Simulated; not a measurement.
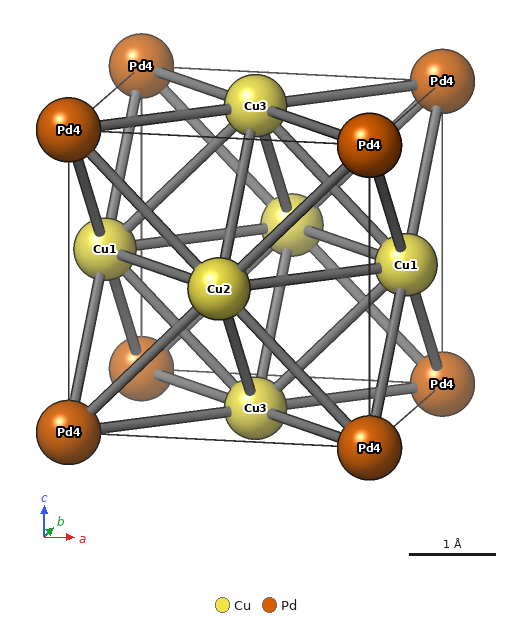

The starting structure (ball-and-stick view of the cell of the calculation, seen slightly off an axis; atoms are numbered from 1 in the order of the input). An atom can appear more than once, as a periodic image. Near neighbours in the periodic cell (some may lie outside the picture): Cu has 8 Cu at 2.55 Å and 4 Pd at 2.55 Å; Pd has 12 Cu at 2.55 Å.

## Run report: Cu3Pd, geometry relaxation (part 1 of 2)

The run: geometry relaxation of Cu3Pd (Pm-3m, 4 atoms in the cell). Method and program: DFT LDA, scalar-relativistic, plane waves, PAW, no spin polarisation.

The structure derives from an entry of the Crystallography Open Database. It belongs to a series of runs on one base structure; here: cell and atoms relaxed tightly for response. Figures and captions count atoms from 1; the log counts them from 0 in places.

Input file:
```yaml
crystal:
  lattice:
    - [3.6119238384, 0.0, 0.0]
    - [0.0, 3.6119238384, 0.0]
    - [0.0, 0.0, 3.6116743767]
  atoms:
    - { symbol: Cu, position: [0.0, 0.5, 0.5] }
    - { symbol: Cu, position: [0.5, 0.0, 0.5] }
    - { symbol: Cu, position: [0.5, 0.5, 0.0] }
    - { symbol: Pd, position: [0.0, 0.0, 0.0] }
basis:
  ecutwfc: 420
kpoints:
  mp_grid: { grid: [12, 12, 12] }
hamiltonian:
  xc: lda
scf:
  occupations: { method: fermi_dirac, width: 0.15 }
output:
  forces: true
  stress: true
  eigenvalues: true
relax:
  adjacent_minimum: "off"
  f_tol: 0.001
  max_steps: 60
  cell: { stress_tol: 0.01 }
```

Hardware: 1 thread of Intel Xeon @ 2.90GHz (Ice Lake), 16 GiB of memory available, shared host.

Run as:
```bash
dft run input.yaml --threads 1 --pin off --max-ram 3072MiB --backend cpu --events-out ev --progress --plain --runs-dir out
```

Output:
```
band count auto-derived: 46 (N_el = 75.0; filled up to band 38; 45 by the electrons, moments and atoms)
Engine: dft, x86_64-unknown-linux-gnu
Pseudopotentials: kind: paw
Pseudopotential: Cu, paw, valence charge 19, recommended cutoff 420 eV (normal), Cu.paw
Pseudopotential: Pd, paw, valence charge 18, recommended cutoff 420 eV (normal), Pd.paw
Functional definition: SPW92
  exchange = slater_x
  correlation = pw_c
Crystal: 4 atoms, lattice volume = 47.118 Å³
Basis set: ecut = 420 eV, 925 PW (Γ)
Bands: 46, of which v1, the nominal top of the filled ones, is band 38 counted from 1 (37 counted from 0)
Symmetry: 16 space group operations
Space group: P4/mmm (ITA 123), of the structure as read, at distance tolerance 3.6e-5 Å
k-points: 196 of 1728
Non-local potential: Cu, projectors of the file, l = 0: 3, l = 1: 2, l = 2: 3, l = 3: 1
Non-local potential: Pd, projectors of the file, l = 0: 2, l = 1: 2, l = 2: 2, l = 3: 1
PAW form: soft (Blöchl's): semilocal exchange-correlation on the pseudo side does not see the compensation charge
PAW frozen core: Cu, regenerated for the run's functional, and the local potential with it (the file was generated under x = pbe(κ = 0.804, μ = 0.2195149727645171), c = pbe(β = 0.06672455060314922))
PAW frozen core: Pd, regenerated for the run's functional, and the local potential with it (the file was generated under x = pbe(κ = 0.804, μ = 0.2195149727645171), c = pbe(β = 0.06672455060314922))
PAW one-centre angular grid: Cu, 590 points (default); XC on 64 Gauss nodes
PAW one-centre angular grid: Pd, 590 points (default); XC on 64 Gauss nodes
Initial density: superposition of atomic densities (neutral atoms: chi_scale 0, normalization atom), corrected by the library's trained network
Initial wavefunctions: pseudopotential atomic-orbital guess
Functional: x = slater, c = lda
SCF iter   1: F=—  HF=-26512.199623 eV  |F-HF|=—  |Δ(HF+E_count)|=         —  Δρ=2.08e-2  dr2=9.88e-2  ethr=1.77e-3  ⟨swp⟩=5.5  Hψ=33547  notcnv=0  defer=125
preconditioner: auto → Kerker (q_TF=auto, 2.948 Å⁻¹)  [metal: Δε(μ)=0.045 eV  Ē_g=11.008 eV  σ=0.150 eV  W_gap=0.07  n_scr=18 (ndim 8)  ℏωp=35.5 eV  f_vac=0.000  D(μ)=1.45/eV (n_scr^D=6)]
SCF iter   2: F=—  HF=-26512.174219 eV  |F-HF|=—  |Δ(HF+E_count)|=   2.54e-2  Δρ=4.04e-3  dr2=7.17e-3  ethr=1.32e-4  ⟨swp⟩=2.0  Hψ=15751  notcnv=0  defer=257
SCF iter   3: F=—  HF=-26512.172734 eV  |F-HF|=—  |Δ(HF+E_count)|=   1.49e-3  Δρ=2.52e-3  dr2=1.80e-3  ethr=9.57e-6  ⟨swp⟩=1.9  Hψ=9396  notcnv=0  defer=257
SCF iter   4: F=—  HF=-26512.172222 eV  |F-HF|=—  |Δ(HF+E_count)|=   5.11e-4  Δρ=2.17e-4  dr2=2.74e-5  ethr=2.40e-6  ⟨swp⟩=2.0  Hψ=10663  notcnv=0  defer=258
SCF iter   5: F=—  HF=-26512.172234 eV  |F-HF|=—  |Δ(HF+E_count)|=   1.22e-5  Δρ=1.34e-4  dr2=1.26e-5  ethr=3.66e-8  ⟨swp⟩=2.0  Hψ=12896  notcnv=0  defer=258
SCF iter   6: F=—  HF=-26512.172232 eV  |F-HF|=—  |Δ(HF+E_count)|=   2.53e-6  Δρ=5.04e-5  dr2=1.97e-6  ethr=1.68e-8  ⟨swp⟩=2.6  Hψ=15246  notcnv=0  defer=258
SCF iter   7: F=—  HF=-26512.172232 eV  |F-HF|=—  |Δ(HF+E_count)|=   1.85e-7  Δρ=1.29e-5  dr2=1.01e-7  ethr=2.63e-9  ⟨swp⟩=2.0  Hψ=11567  notcnv=0  defer=258
SCF iter   8: F=-26512.172232 eV  HF=-26512.172232 eV  |F-HF|=9.67e-9  |Δ(HF+E_count)|=   3.22e-8  Δρ=4.16e-6  dr2=1.12e-8  ethr=1.33e-10  ⟨swp⟩=7.7  Hψ=32319  notcnv=0
SCF 1 converged in 8 iterations: F = -26512.172232 eV  dr2 = 1.12e-8
  greatest PAW one-centre occupation: 1.000 electrons in one spin orbital (limit 2), on the Cu atom at site 1 (counted from 0), in its partial waves of l = 0
relax step   1: F+E_penalty+E_count = -26512.17223194 eV  Δ(F+E_penalty+E_count) = +0.000e0 eV  max|allowed force component| = 4.092e-29 eV/Å  Δτ_max = 0.0000 Å  P = +0.148 GPa  Ω = 47.118 Å³  (8 SCF iters, dr2 threshold 1.00e-7 eV, accepted)
Crystal: 4 atoms, lattice volume = 47.142 Å³
Initial density: handed on by an earlier stage of this run
Initial wavefunctions: those handed on with the density
iter 1 solved again at ethr=9.97e-9 eV; its pass at ethr=3.10e-3 eV (dr2=7.48e-6 eV) is discarded
SCF iter   1: F=—  HF=-26512.172234 eV  |F-HF|=—  |Δ(HF+E_count)|=         —  Δρ=1.43e-4  dr2=7.35e-6  ethr=9.97e-9  ⟨swp⟩=2.3  Hψ=34723  notcnv=0
preconditioner: auto → Kerker (q_TF=auto, 2.948 Å⁻¹)  [metal: Δε(μ)=0.039 eV  Ē_g=11.076 eV  σ=0.150 eV  W_gap=0.07  n_scr=18 (ndim 8)  ℏωp=35.5 eV  f_vac=0.000  D(μ)=1.39/eV (n_scr^D=6)]
SCF iter   2: F=—  HF=-26512.172233 eV  |F-HF|=—  |Δ(HF+E_count)|=   1.43e-6  Δρ=4.75e-5  dr2=1.32e-6  ethr=9.80e-9  ⟨swp⟩=2.3  Hψ=12080  notcnv=0
SCF iter   3: F=—  HF=-26512.172233 eV  |F-HF|=—  |Δ(HF+E_count)|=   3.46e-7  Δρ=2.36e-5  dr2=2.48e-7  ethr=1.76e-9  ⟨swp⟩=1.4  Hψ=10540  notcnv=0
iter 4 did not close the SCF: its close was put off for the readings that it lacked (scf_convergence_deferred on its scf_iter line)
SCF iter   4: F=-26512.172233 eV  HF=-26512.172233 eV  |F-HF|=1.92e-8  |Δ(HF+E_count)|=   4.28e-8  Δρ=8.25e-6  dr2=3.49e-8  ethr=3.31e-10  ⟨swp⟩=2.0  Hψ=11177  notcnv=0
iter 5 did not close the SCF: its close was put off for the readings that it lacked (scf_convergence_deferred on its scf_iter line)
SCF iter   5: F=-26512.172233 eV  HF=-26512.172233 eV  |F-HF|=3.52e-9  |Δ(HF+E_count)|=   3.88e-9  Δρ=2.47e-6  dr2=3.87e-9  ethr=4.66e-11  ⟨swp⟩=2.3  Hψ=13200  notcnv=0
SCF iter   6: F=-26512.172233 eV  HF=-26512.172233 eV  |F-HF|=4.91e-10  |Δ(HF+E_count)|=  1.46e-11  Δρ=7.27e-7  dr2=5.75e-10  ethr=5.16e-12  ⟨swp⟩=1.4  Hψ=27300  notcnv=0
SCF 2 converged in 6 iterations: F = -26512.172233 eV  dr2 = 5.75e-10
relax step   2: F+E_penalty+E_count = -26512.17223259 eV  Δ(F+E_penalty+E_count) = -6.495e-7 eV  max|allowed force component| = 1.546e-28 eV/Å  Δτ_max = 0.0000 Å  P = +0.045 GPa  Ω = 47.142 Å³  energy of the carried Pulay correction = -1.402e-5 eV  (6 SCF iters, dr2 threshold 5.69e-8 eV, accepted)
Crystal: 4 atoms, lattice volume = 47.153 Å³
iter 1 solved again at ethr=2.02e-9 eV; its pass at ethr=3.10e-3 eV (dr2=1.51e-6 eV) is discarded
SCF iter   1: F=—  HF=-26512.172228 eV  |F-HF|=—  |Δ(HF+E_count)|=         —  Δρ=6.37e-5  dr2=1.49e-6  ethr=2.02e-9  ⟨swp⟩=2.3  Hψ=34591  notcnv=0
preconditioner: auto → Kerker (q_TF=auto, 2.948 Å⁻¹)  [metal: Δε(μ)=0.039 eV  Ē_g=11.074 eV  σ=0.150 eV  W_gap=0.07  n_scr=18 (ndim 8)  ℏωp=35.5 eV  f_vac=0.000  D(μ)=1.39/eV (n_scr^D=6)]
SCF iter   2: F=—  HF=-26512.172228 eV  |F-HF|=—  |Δ(HF+E_count)|=   2.86e-7  Δρ=2.14e-5  dr2=2.84e-7  ethr=1.99e-9  ⟨swp⟩=2.2  Hψ=12412  notcnv=0
SCF iter   3: F=—  HF=-26512.172228 eV  |F-HF|=—  |Δ(HF+E_count)|=   7.31e-8  Δρ=1.07e-5  dr2=5.50e-8  ethr=3.78e-10  ⟨swp⟩=1.1  Hψ=9295  notcnv=0
SCF iter   4: F=—  HF=-26512.172228 eV  |F-HF|=—  |Δ(HF+E_count)|=   1.02e-8  Δρ=3.88e-6  dr2=8.78e-9  ethr=7.33e-11  ⟨swp⟩=2.0  Hψ=11026  notcnv=0
iter 5 did not close the SCF: its close was put off for the readings that it lacked (scf_convergence_deferred on its scf_iter line)
SCF iter   5: F=-26512.172228 eV  HF=-26512.172228 eV  |F-HF|=8.15e-10  |Δ(HF+E_count)|=   1.42e-9  Δρ=1.15e-6  dr2=9.21e-10  ethr=1.17e-11  ⟨swp⟩=2.2  Hψ=12087  notcnv=0
SCF iter   6: F=-26512.172228 eV  HF=-26512.172228 eV  |F-HF|=1.13e-10  |Δ(HF+E_count)|=  1.09e-11  Δρ=3.62e-7  dr2=1.36e-10  ethr=1.23e-12  ⟨swp⟩=1.8  Hψ=27605  notcnv=0
SCF 3 converged in 6 iterations: F = -26512.172228 eV  dr2 = 1.36e-10
  greatest PAW one-centre occupation: 1.000 electrons in one spin orbital (limit 2), on the Cu atom at site 0 (counted from 0), in its partial waves of l = 0
relax step   3: F+E_penalty+E_count = -26512.17222794 eV  Δ(F+E_penalty+E_count) = +4.655e-6 eV  max|allowed force component| = 1.341e-29 eV/Å  Δτ_max = 0.0000 Å  P = +0.000 GPa  Ω = 47.153 Å³  energy of the carried Pulay correction = -2.020e-5 eV  (6 SCF iters, dr2 threshold 5.66e-9 eV, accepted)
Initial wavefunctions: pseudopotential atomic-orbital guess (no wavefunctions were taken with the density)
iter 1 solved again at ethr=1.11e-8 eV; its pass at ethr=3.10e-3 eV (dr2=8.32e-6 eV) is discarded
SCF iter   1: F=—  HF=-26512.172249 eV  |F-HF|=—  |Δ(HF+E_count)|=         —  Δρ=1.68e-6  dr2=2.44e-10  ethr=1.11e-8  ⟨swp⟩=3.8  Hψ=58751  notcnv=0
eigensolver tolerance schedule: the retry pair's looser diagonalisation over-reported the residual by 34080.62 of it (diagonalisation noise at 0.14 of the residual, at the tolerance the schedule requests for it); recorded, not acted on — ethr = c·dr2/N_el stays at c = 1.0e-1
SCF iter   2: F=—  HF=-26512.172248 eV  |F-HF|=—  |Δ(HF+E_count)|=   1.21e-6  Δρ=1.00e-6  dr2=1.30e-10  ethr=1.00e-12  ⟨swp⟩=3.0  Hψ=20272  notcnv=0
SCF iter   3: F=—  HF=-26512.172248 eV  |F-HF|=—  |Δ(HF+E_count)|=  1.82e-11  Δρ=4.06e-7  dr2=5.42e-11  ethr=1.00e-12  ⟨swp⟩=1.0  Hψ=9016  notcnv=0
SCF iter   4: F=—  HF=-26512.172248 eV  |F-HF|=—  |Δ(HF+E_count)|=  1.46e-11  Δρ=1.42e-7  dr2=1.09e-11  ethr=1.00e-12  ⟨swp⟩=1.0  Hψ=9016  notcnv=0
SCF iter   5: F=—  HF=-26512.172248 eV  |F-HF|=—  |Δ(HF+E_count)|=  7.28e-12  Δρ=1.20e-7  dr2=3.83e-12  ethr=1.00e-12  ⟨swp⟩=1.0  Hψ=9016  notcnv=0
iter 6 did not close the SCF: its close was put off for the readings that it lacked (scf_convergence_deferred on its scf_iter line)
SCF iter   6: F=-26512.172248 eV  HF=-26512.172248 eV  |F-HF|=1.09e-11  |Δ(HF+E_count)|=    0.00e0  Δρ=2.40e-8  dr2=2.73e-13  ethr=1.00e-12  ⟨swp⟩=1.0  Hψ=9016  notcnv=0
iter 7 did not close the SCF: its close was put off for the readings that it lacked (scf_convergence_deferred on its scf_iter line)
SCF iter   7: F=-26512.172248 eV  HF=-26512.172248 eV  |F-HF|=0.00e0  |Δ(HF+E_count)|=  7.28e-12  Δρ=2.19e-8  dr2=1.43e-13  ethr=1.00e-12  ⟨swp⟩=1.0  Hψ=9016  notcnv=0
iter 8 did not close the SCF: its close was put off for the readings that it lacked (scf_convergence_deferred on its scf_iter line)
SCF iter   8: F=-26512.172248 eV  HF=-26512.172248 eV  |F-HF|=0.00e0  |Δ(HF+E_count)|=  3.64e-12  Δρ=1.05e-8  dr2=3.27e-14  ethr=1.00e-12  ⟨swp⟩=1.0  Hψ=9016  notcnv=0
iter 9 did not close the SCF: its close was put off for the readings that it lacked (scf_convergence_deferred on its scf_iter line)
SCF iter   9: F=-26512.172248 eV  HF=-26512.172248 eV  |F-HF|=3.64e-12  |Δ(HF+E_count)|=  3.64e-12  Δρ=5.89e-9  dr2=1.03e-14  ethr=1.00e-12  ⟨swp⟩=1.0  Hψ=9016  notcnv=0
SCF iter  10: F=-26512.172248 eV  HF=-26512.172248 eV  |F-HF|=7.28e-12  |Δ(HF+E_count)|=  3.64e-12  Δρ=4.22e-10  dr2=4.92e-17  ethr=1.00e-12  ⟨swp⟩=2.1  Hψ=24898  notcnv=0
SCF 4 converged in 10 iterations: F = -26512.172248 eV  dr2 = 4.92e-17
relax step   4: F+E_penalty+E_count = -26512.17224789 eV  Δ(F+E_penalty+E_count) = -1.995e-5 eV  max|allowed force component| = 9.269e-30 eV/Å  Δτ_max = 0.0000 Å  P = -0.000 GPa  Ω = 47.153 Å³  stress off target by 1.40e-3 GPa  SCF on the basis re-selected at this cell (its energy is not comparable with the rows above)  (10 SCF iters)
```

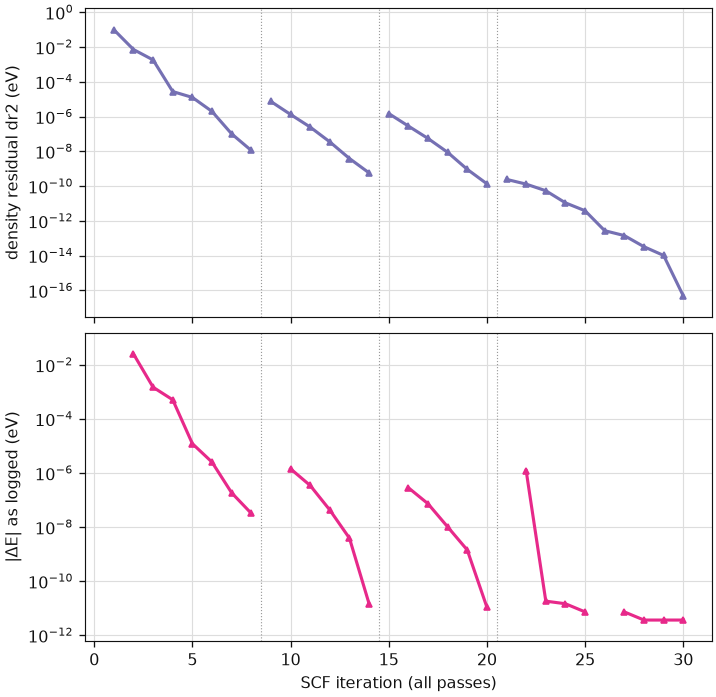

Convergence of the self-consistent field: density residual dr2 and size of the energy change against the SCF iteration. The dotted lines part the SCF passes of the relaxation: geometry steps, rejected trials and re-solves on a re-selected basis. The passes take 8, 6, 6 and 10 iterations.
